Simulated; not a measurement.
# CH4Al (quartet): trial inputs and their diagnosis

2 inputs are run for CH4Al (quartet) as typed; the log has to tell whether the result can be used and what must change.

Computed with an electronic-structure code, Gaussian basis. Level: the settings change from run to run.

## 1. What is computed

The geometry is a PBE0/def2-TZVP stationary point (not a proven minimum) of the parent state, kept for this charge and spin.

6 atoms, charge 0, spin multiplicity 4.

Atoms are counted from 1 here; the program's logs count them from 0.

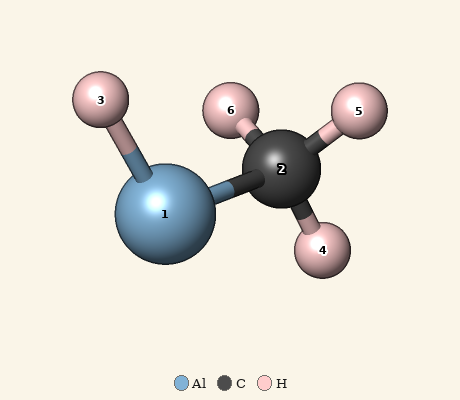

The geometry (aluminium light blue, carbon dark grey, hydrogen pink); atoms are numbered from 1 in the order of the file.

## 2. Input 1

File in.yaml:

```yaml
crystal:
  periodic: [false, false, false]
  atoms:
    - {symbol: Al, position_ang: [0.000000, -0.100225, 0.690538]}
    - {symbol: C, position_ang: [0.000000, 0.082589, -1.266301]}
    - {symbol: H, position_ang: [0.000000, 1.250798, 1.564976]}
    - {symbol: H, position_ang: [0.000000, -0.865219, -1.806220]}
    - {symbol: H, position_ang: [0.880712, 0.656598, -1.577205]}
    - {symbol: H, position_ang: [-0.880712, 0.656598, -1.577205]}
basis:
  gaussian: {orbitals: cc-pVDZ}
magnetization: {spin_polarized: false, initial_magnetization: 3}
correlation: {method: mrci, electrons: all}
output: {forces: true}
```

Started as:

```console
> dft run in.yaml --threads 1 --pin off --events-out ev --progress --plain --max-ram 2393MiB
```

The program printed:

```text
Error: YAML parse error: error: line 13 column 23: unknown variant `mrci`, expected one of mp2, rpa, ccsd, ccsd_t, bccd, bccd_t, ccsdt, ccsdt_q, ccsdt_q_b, ccsdtq, fci, sc_nevpt2, fic_nevpt4_sd, fic_mrcisd_q, fic_mrcisd_q_relaxed
  --> <input>:13:23
   |
11 |   gaussian: {orbitals: cc-pVDZ}
12 | magnetization: {spin_polarized: false, initial_magnetization: 3}
13 | correlation: {method: mrci, electrons: all}
   |                       ^ unknown variant `mrci`, expected one of mp2, rpa, ccsd, ccsd_t, bccd, bccd_t, ccsdt, ccsdt_q, ccsdt_q_b, ccsdtq, fci, sc_nevpt2, fic_nevpt4_sd, fic_mrcisd_q, fic_mrcisd_q_relaxed
14 | output: {forces: true}
   |
```

It took 0.03 s on 1 thread of Arm Neoverse V2, shared host.

What is wrong: The run was refused. The method's name isn't one that the program knows. Cure: name one from the list in the message.

## 3. Input 2

File in.yaml:

```yaml
crystal:
  periodic: [false, false, false]
  atoms:
    - {symbol: Al, position_ang: [0.000000, -0.100225, 0.690538]}
    - {symbol: C, position_ang: [0.000000, 0.082589, -1.266301]}
    - {symbol: H, position_ang: [0.000000, 1.250798, 1.564976]}
    - {symbol: H, position_ang: [0.000000, -0.865219, -1.806220]}
    - {symbol: H, position_ang: [0.880712, 0.656598, -1.577205]}
    - {symbol: H, position_ang: [-0.880712, 0.656598, -1.577205]}
basis:
  gaussian: {orbitals: STO-3G}
magnetization: {spin_polarized: false, initial_magnetization: 3}
correlation: {method: sc_nevpt2, electrons: outside_noble_gas, active_space: {window: {electrons: 5, orbitals: 5}, states: [{multiplicity: 4, irrep: 12, weights: [1]}]}}
```

Same command.

The program printed:

```text
Functional definition: HF
  name "HF"
  cite "Fock, Z. Phys. 61, 126 (1930) doi:10.1007/BF01340294"
  parent pbe
  exchange = exact_x
  correlation = 0
the irreps are read with x along [-0.000, 1.000, 0.000], y along [0.000, 0.000, -1.000] and z along [-1.000, -0.000, -0.000] of the geometry given
306 factors; integrals over basis functions are off by at most 2.6e-8 eV
mean field evaluation 1: about -7575.0110 eV, gradient 8.9e0 eV
mean field evaluation 2: about -7575.0592 eV, gradient 8.8e0 eV
mean field evaluation 4: about -7575.7623 eV, gradient 1.0e0 eV
mean field evaluation 8: about -7575.7787 eV, gradient 3.6e-2 eV
mean field evaluation 16: about -7575.8767 eV, gradient 4.3e-3 eV
mean field -7575.87544881 eV, -278.4082876309 hartree, gradient 1.0e-6 eV, S^2 3.750000; 0 other end points of the search recorded, 0 dependent functions left out
reference -7575.87544881 eV, -278.4082876309 hartree; 13, 10 occupied and 5, 8 virtual orbitals, 306 factors
Error: the irrep 12 is not accepted for these orbitals, which take A', A'', or 1 to 2
```

It took 0.09 s on 1 thread of Arm Neoverse V2, shared host.

**Diagnosis.** The run stopped with an error. The symmetry label isn't in the molecule's group. Fix: name an irrep that the log lists.

## 4. How the runs ended

```
input               level                ended                                               cause    time
    1      'mrci'/cc-pVDZ              refused  the method's name isn't one that the program knows  0.03 s
    2  NEVPT2(5,5)/STO-3G  stopped by an error    the symmetry label isn't in the molecule's group  0.09 s
```

1 refused, 1 stopped by an error.
